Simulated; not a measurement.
# CrBr2: which magnetic order is lowest

A self-consistent run ends on one state, which hangs on the start. Several orders of CrBr2 are therefore started and their energies compared.

Calculated with an electronic-structure code; PBE with U = 3.5 eV on Cr d; plane-wave spin-polarised DFT, collinear, default PAW files, self-consistent single point.

## (1) Set-up

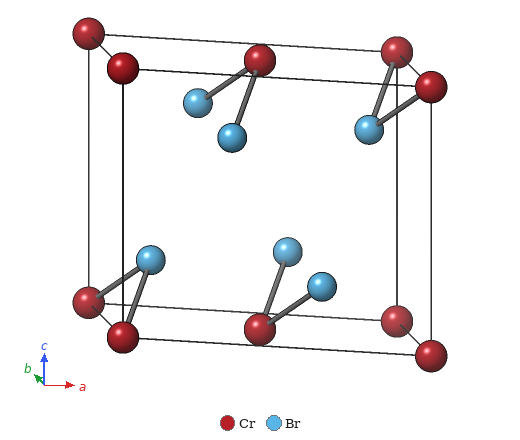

The cell as given, slightly off an axis (chromium red, bromine blue). This picture shows the conventional cell, with its axes. Bonds to atoms that aren't drawn are left out. Some periodic images of atoms are drawn too.

## (2) Start 1: ferro +

The density is converged from the given moments; the state reached depends on that start.

All moments start parallel, the simplest order.

File input.yaml:

```yaml
crystal:
  lattice:
    - [3.744669, -1.831055, 0.0]
    - [3.744669, 1.831055, 0.0]
    - [-0.726847, 0.0, 6.465946]
  atoms:
    - { symbol: Cr, position: [0.0, 0.0, 0.0], spin: 3.0 }
    - { symbol: Br, position: [0.645774, 0.645774, 0.233228] }
    - { symbol: Br, position: [0.354226, 0.354226, 0.766772] }
magnetization:
  spin_polarized: true
kpoints:
  mp_grid: { grid: [10, 10, 6] }
hamiltonian:
  xc: pbe
  hubbard: { sites: [{ species: Cr, l: d, u_eff: 3.5 }] }
scf:
  occupations: { method: fermi_dirac, width: 0.05 }
checkpoint:
  write: ground.run
  compress: false
  write_wavefunctions: false
  write_every: 100000
```

Run with:

```
dft run input.yaml --threads 2 --pin off --max-ram 5120MiB --backend cpu --events-out ev --progress --plain --runs-dir out
```

Numbers of over 12 decimals in the logs are rounded to 6 here.

Log:

```text
Cr: projections on atomic orbitals take those of the free atom [Ne] 3s2 3p6 3d5 4s1, of charge +0.00 (hamiltonian.pseudopotentials.projection_atoms); the dataset's partial waves leave at most 7.0e-7 of an orbital's norm unspanned inside its sphere
Br: projections on atomic orbitals take those of the free atom [Ar 3d10] 4s2 4p5, of charge +0.00 (hamiltonian.pseudopotentials.projection_atoms); the dataset's partial waves leave at most 2.8e-6 of an orbital's norm unspanned inside its sphere
Engine: dft, aarch64-unknown-linux-gnu
Pseudopotentials: kind: paw
Pseudopotential: Cr, paw, valence charge 14, recommended cutoff 420 eV (normal), Cr.paw
Pseudopotential: Br, paw, valence charge 7, recommended cutoff 420 eV (normal), Br.paw
Functional definition: PBE
  parameter kappa = 0.804
  parameter beta = 0.066725
  exchange = pbe_x(kappa = kappa, mu = beta*pi^2/3)
  correlation = pbe_c(beta = beta)
Crystal: 3 atoms, lattice volume = 88.670 Å³
Basis set: ecut = 420 eV, 1723 PW (Γ)
Bands: 20, of which v1, the nominal top of the filled ones, is band 14 counted from 1 (13 counted from 0)
Symmetry: 4 space group operations
Space group: C2/m (ITA 12), of the structure as read, at distance tolerance 4.5e-5 Å
Magnetic group: BNS 12.58 (UNI 65), of the structure as read, at distance tolerance 4.5e-5 Å
k-points: 172 of 600
Non-local potential: Cr, projectors of the file, l = 0: 3, l = 1: 2, l = 2: 3, l = 3: 1
Non-local potential: Br, projectors of the file, l = 0: 2, l = 1: 2, l = 2: 2
PAW form: soft (Blöchl's): semilocal exchange-correlation on the pseudo side does not see the compensation charge
PAW one-centre angular grid: Cr, 590 points (default); XC on 64 Gauss nodes
PAW one-centre angular grid: Br, 110 points (default); XC on 64 Gauss nodes
Initial density: superposition of atomic densities (chi_scale 0.1, normalization cell, long waves kept (reshape's long-wave potential 0.18 eV rms))
Starting moments: Σ|m| = 3 μB on 1 of 3 sites
Initial wavefunctions: pseudopotential atomic-orbital guess
Functional: x = pbe(κ = 0.804, μ = 0.219515), c = pbe(β = 0.066725)
SCF iter   1: F=—  HF=-8945.363874 eV  |F-HF|=—  |Δ(HF+E_count)|=         —  Δρ=7.55e-2 (↑7.55e-2 ↓2.03e-2)  dr2=1.07e1  dr2_m=1.16e0  M=4.000 μB ∫|m|=4.549 μB  β_m=1.00  ethr=3.10e-3  ⟨swp⟩=6.2  Hψ=33738  notcnv=0
preconditioner: auto → Resta (q_TF=auto, 2.251 Å⁻¹)  ε∞=4.9  [insulator: Δε(μ)=0.202 eV  Ē_g=8.956 eV  σ=0.050 eV  W_gap=0.76  n_scr=22 (ndim 8)  ℏωp=17.6 eV  f_vac=0.077  D(μ)=0.17/eV (n_scr^D=0)  ε∞_Penn≈4.9]
spin=Collinear: Resta preconditioning applied to the charge; magnetization (m = ρ↑ − ρ↓) channel mixes plain (no charge-response kernel on spin).
SCF iter   2: F=—  HF=-8944.211430 eV  |F-HF|=—  |Δ(HF+E_count)|=    1.15e0  Δρ=1.72e-2 (↑1.72e-2 ↓8.40e-3)  dr2=7.43e-1  dr2_m=5.18e-2  M=4.000 μB ∫|m|=4.501 μB  β_m=1.00  ethr=3.10e-3  ⟨swp⟩=3.0  Hψ=17371  notcnv=0  defer=352
SCF iter   3: F=—  HF=-8944.583816 eV  |F-HF|=—  |Δ(HF+E_count)|=   3.72e-1  Δρ=1.04e-2 (↑1.04e-2 ↓6.34e-3)  dr2=2.80e-1  dr2_m=5.36e-3  M=4.000 μB ∫|m|=4.481 μB  β_m=1.00  ethr=2.65e-3  ⟨swp⟩=2.0  Hψ=9370  notcnv=0  defer=352
SCF iter   4: F=—  HF=-8944.738561 eV  |F-HF|=—  |Δ(HF+E_count)|=   1.55e-1  Δρ=2.98e-3 (↑2.98e-3 ↓1.69e-3)  dr2=1.61e-2  dr2_m=1.13e-3  M=4.000 μB ∫|m|=4.469 μB  β_m=0.30  ethr=9.99e-4  ⟨swp⟩=2.2  Hψ=13068  notcnv=0  defer=352
Mixer restart at iter 4: flushing history
spin-set hold released at iteration 4 (site moments contracting): the magnetisation degrees of freedom join the quasi-Newton model from the next iteration; the mixer history was flushed
SCF iter   5: F=—  HF=-8944.843371 eV  |F-HF|=—  |Δ(HF+E_count)|=   1.05e-1  Δρ=2.87e-3 (↑2.87e-3 ↓1.38e-3)  dr2=1.72e-2  dr2_m=8.30e-4  M=4.000 μB ∫|m|=4.431 μB  β_m=0.65  ethr=5.76e-5  ⟨swp⟩=2.4  Hψ=12562  notcnv=0  defer=352
SCF iter   6: F=—  HF=-8944.975495 eV  |F-HF|=—  |Δ(HF+E_count)|=   1.32e-1  Δρ=3.71e-3 (↑3.71e-3 ↓1.32e-3)  dr2=1.44e-2  dr2_m=1.75e-3  M=4.000 μB ∫|m|=4.371 μB  β_m=0.58  ethr=5.76e-5  ⟨swp⟩=2.4  Hψ=13230  notcnv=0  defer=352
SCF iter   7: F=—  HF=-8944.974226 eV  |F-HF|=—  |Δ(HF+E_count)|=   1.27e-3  Δρ=9.11e-4 (↑9.11e-4 ↓4.69e-4)  dr2=6.08e-4  dr2_m=2.98e-4  M=4.000 μB ∫|m|=4.337 μB  β_m=0.79  ethr=5.13e-5  ⟨swp⟩=2.0  Hψ=13967  notcnv=0  defer=352
SCF iter   8: F=—  HF=-8944.975373 eV  |F-HF|=—  |Δ(HF+E_count)|=   1.15e-3  Δρ=2.57e-4 (↑2.57e-4 ↓1.64e-4)  dr2=4.38e-5  dr2_m=3.07e-5  M=4.000 μB ∫|m|=4.322 μB  β_m=0.90  ethr=2.17e-6  ⟨swp⟩=2.0  Hψ=10354  notcnv=0  defer=352
SCF iter   9: F=—  HF=-8944.975512 eV  |F-HF|=—  |Δ(HF+E_count)|=   1.39e-4  Δρ=6.76e-5 (↑6.76e-5 ↓1.94e-5)  dr2=3.20e-6  dr2_m=1.19e-6  M=4.000 μB ∫|m|=4.314 μB  β_m=0.95  ethr=1.56e-7  ⟨swp⟩=2.1  Hψ=11505  notcnv=0  defer=352
SCF iter  10: F=—  HF=-8944.975516 eV  |F-HF|=—  |Δ(HF+E_count)|=   3.50e-6  Δρ=1.28e-5 (↑1.28e-5 ↓6.40e-6)  dr2=3.80e-7  dr2_m=1.29e-8  M=4.000 μB ∫|m|=4.314 μB  β_m=0.97  ethr=1.14e-8  ⟨swp⟩=2.0  Hψ=10367  notcnv=0  defer=352
SCF iter  11: F=-8944.975516 eV  HF=-8944.975516 eV  |F-HF|=3.17e-8  |Δ(HF+E_count)|=   3.52e-7  Δρ=3.84e-6 (↑3.84e-6 ↓1.69e-6)  dr2=5.06e-8  dr2_m=1.92e-9  M=4.000 μB ∫|m|=4.314 μB  ethr=3.57e-10  ⟨swp⟩=3.0  Hψ=15328  notcnv=0
SCF 1 converged in 11 iterations: F = -8944.975516 eV  dr2 = 5.06e-8
  greatest PAW one-centre occupation: 1.000 electrons in one spin orbital (limit 2), on the Cr atom at site 0 (counted from 0), in its partial waves of l = 0
SCF converged after 11 iterations
Magnetization: 4.0000 μB (16.0000 up, 12.0000 down)
Absolute magnetization: 4.3105 μB (∫|ρ↑−ρ↓|, with the PAW one-centre terms)
Spin contamination: 0.0513 ħ² per cell (⟨S²⟩ above its minimum at these occupations)
Per-site moments (μB) at R_I (Å): [(3.590349, 1.049847), (-0.050438, 1.049847), (-0.050438, 1.049847)]
Free energy (F): -8944.975516 eV
Harris-Foulkes:  -8944.975516 eV  (|F-HF|=3.17e-8)
Internal energy: -8944.975516 eV  (E = F + TS)
E sigma→0 (E₀):  -8944.975516 eV
Fermi energy:    4.436560 eV
--- Per-component energies (eV) ---
  E_band       = -383.352188
  E_kinetic    = 606.874477
  E_local      = -3153.948462  (includes V_loc(G=0)·N_el)
  E_nonlocal   = 226.668690
  E_hartree    = 1297.020929
  E_xc         = -665.595558
  E_vxc        = -381.039650  (∫ρ·V_xc dr)
  E_hubbard    = 0.959735  (on-site DFT+U / exact-exchange correction)
  E_vhub       = -6.192366  (the Hubbard potential's part of the band-sum identity)
  E_paw        = -5693.619363  (= ΣΔE_a)
  E_vpaw       = -269.746618  (= ΣTr[D̂ρ^β])
  E_aug_tail   = 0.000351  (compensation charges beyond the density's cutoff)
  E_ewald      = -1563.336315
  E_smearing   = -0.000000  (= −TS)
  E_closure    = -0.000000  (closes the sum)
  Σ components = -8944.975516   (vs F -8944.975516, Δ=0.00e0)
Occupation matrices written to <dir>
```

It took 33 s on 2 threads of Arm Neoverse N1, shared host; peak memory 0.76 GiB.

The column dr2 measures how far the density is from self-consistency, as an energy; F and HF (Harris–Foulkes) agree once it is small.

Site moment by atom:

| atom | site moment (μB) |
| --- | --- |
| Cr1 | 3.59 |
| Br2 | -0.05 |
| Br3 | -0.05 |

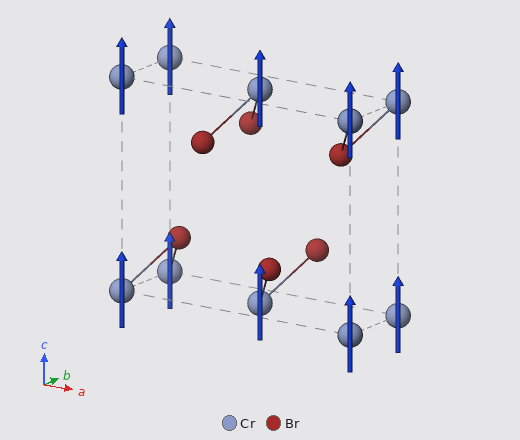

Site moment as arrows, the longest 3.59 μB. Up and down stand for the sign. Arrows give size and sign along the axis of quantisation, drawn up and down the page. Bonds to atoms that aren't drawn are left out. Some periodic images of atoms are drawn too.

The run ends ferromagnetic, with moments up to 3.59 μB.

## (3) Run 2 (antiferro q=(1/2,1/2,0) +−)

Wavevectors q are in fractions of the reciprocal vectors of the first cell as typed.

Now an order with opposed moments, at the same cutoff and smearing.

The shells start from the occupation matrices of the lowest run so far, in the hope that the orders share one orbital state.

The cell is doubled to 6 atoms to hold this order.

File input.yaml:

```yaml
crystal:
  lattice:
    - [7.489338, -3.66211, 0.0]
    - [7.489338, 0.0, 0.0]
    - [-0.726847, 0.0, 6.465946]
  atoms:
    - { symbol: Cr, position: [0.0, 0.0, 0.0], spin: 3.0 }
    - { symbol: Cr, position: [0.5, 0.0, 0.0], spin: -3.0 }
    - { symbol: Br, position: [0.0, 0.645774, 0.233228] }
    - { symbol: Br, position: [0.5, 0.645774, 0.233228] }
    - { symbol: Br, position: [0.0, 0.354226, 0.766772] }
    - { symbol: Br, position: [0.5, 0.354226, 0.766772] }
magnetization:
  spin_polarized: true
kpoints:
  mp_grid: { grid: [5, 10, 6] }
hamiltonian:
  xc: pbe
  hubbard:
    occupation_matrices:
      a0_more:
        matrix:
          - [0.9934, 0.0012, 0.0, 0.0, 0.0]
          - [0.0012, 0.9874, 0.0, -0.0048, 0.0]
          - [0.0, 0.0, 0.5197, 0.0, 0.2889]
          - [0.0, -0.0048, 0.0, 0.9903, 0.0]
          - [0.0, 0.0, 0.2889, 0.0, 0.8191]
      a0_less:
        matrix:
          - [0.0324, -0.0058, 0.0, 0.0034, 0.0]
          - [-0.0058, 0.043, 0.0, 0.0101, 0.0]
          - [0.0, 0.0, 0.1338, 0.0, -0.0647]
          - [0.0034, 0.0101, 0.0, 0.0464, 0.0]
          - [0.0, 0.0, -0.0647, 0.0, 0.0699]
    sites:
      - { site: 0, l: d, u_eff: 3.5, starting_ns: [{ spin: up, occupation_matrix: a0_more }, { spin: down, occupation_matrix: a0_less }] }
      - { site: 1, l: d, u_eff: 3.5, starting_ns: [{ spin: up, occupation_matrix: a0_less }, { spin: down, occupation_matrix: a0_more }] }
scf:
  occupations: { method: fermi_dirac, width: 0.05 }
  lower_state_search: "off"
checkpoint:
  write: ground.run
  compress: false
  write_wavefunctions: false
  write_every: 100000
```

Log:

```text
[...]
Crystal: 6 atoms, lattice volume = 177.340 Å³
Basis set: ecut = 420 eV, 3469 PW (Γ)
Bands: 38, of which v1, the nominal top of the filled ones, is band 28 counted from 1 (27 counted from 0)
Symmetry: 4 space group operations
[...]
k-points: 96 of 300
[...]
Starting moments: Σ|m| = 6 μB on 2 of 6 sites
Starting magnetic order: antiferromagnet; a translation exchanges its spin sublattices: spin-degenerate at every k-point
[...]
SCF iter   1: F=—  HF=-17891.060665 eV  |F-HF|=—  |Δ(HF+E_count)|=         —  Δρ=4.74e-2 (↑4.74e-2 ↓4.74e-2)  dr2=1.45e1  dr2_m=1.88e0  M=0.000 μB ∫|m|=8.651 μB  β_m=1.00  ethr=3.10e-3  ⟨swp⟩=8.2  Hψ=17013  notcnv=0  defer=5
[...]
SCF iter  12: F=-17889.962166 eV  HF=-17889.962166 eV  |F-HF|=1.86e-8  |Δ(HF+E_count)|=   8.46e-7  Δρ=2.31e-6 (↑2.31e-6 ↓2.31e-6)  dr2=3.95e-8  dr2_m=2.72e-9  M=0.000 μB ∫|m|=8.599 μB  ethr=1.79e-10  ⟨swp⟩=1.8  Hψ=9297  notcnv=0
SCF 1 converged in 12 iterations: F = -17889.962166 eV  dr2 = 3.95e-8
[...]
SCF converged after 12 iterations
Magnetization: 0.0000 μB (28.0000 up, 28.0000 down)
Absolute magnetization: 8.5962 μB (∫|ρ↑−ρ↓|, with the PAW one-centre terms)
[...]
Per-site moments (μB) at R_I (Å): [(3.585261, 1.049847), (-3.585261, 1.049847), (0.068624, 1.049847), (-0.068624, 1.049847), (0.068624, 1.049847), (-0.068624, 1.049847)]
Free energy (F): -17889.962166 eV
[...]
Internal energy: -17889.962166 eV  (E = F + TS)
E sigma→0 (E₀):  -17889.962166 eV
Fermi energy:    4.313430 eV
[...]
--- Specified on-site occupations, and those of the state reported ---
  electrons in the specified blocks: 9.2708 specified, 9.2741 found
  site 1 (l=d) ↑: largest change of an orbital's occupation 0.0027; electrons 0.3255 specified, 0.3284 found; spectral distance 0.0017
  site 0 (l=d) ↓: largest change of an orbital's occupation 0.0027; electrons 0.3255 specified, 0.3284 found; spectral distance 0.0017
[...]
Occupation matrices written to <dir>
```

Run time: 39 s. Hardware: 2 threads; peak memory 1.2 GiB; 77 s of CPU time.

Site moment by atom:

| atom | site moment (μB) |
| --- | --- |
| Cr1 | 3.59 |
| Cr2 | -3.59 |
| Br3 | 0.07 |
| Br4 | -0.07 |
| Br5 | 0.07 |
| Br6 | -0.07 |

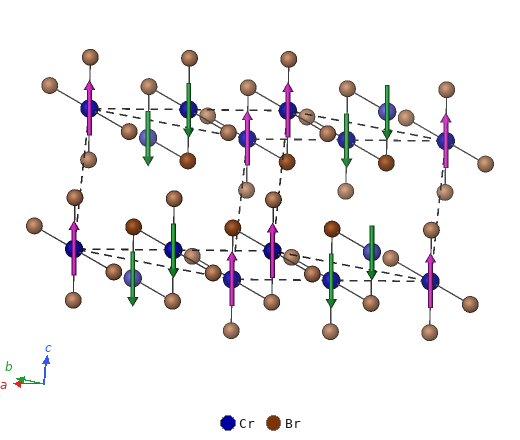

Site moment as arrows, the longest 3.59 μB. Up and down stand for the sign. Arrows give size and sign along the axis of quantisation, drawn up and down the page. The two directions have two colours. Some periodic images of atoms are drawn too.

The run ends antiferromagnetic, with moments up to 3.59 μB, 1.86 meV an atom below the first run in free energy.

(Continued in part 2 of 2.)

[Logs and program files are shortened in this print: banners, set-up blocks, solver, clock and traceback lines can be left out without a mark of their own.]

[Logs are printed without paths, hosts, clocks, repeated set-up lines and the standing remarks that a program may print on its own settings, such as how far it seeks lower states.]

[Hosts, paths, dates, database ids (printed as entryN), source tags and the programs' standing remarks are cut or masked in the printed files.]

[Where a cell is said to come from a database of computed structures, the database is the Materials Project.]
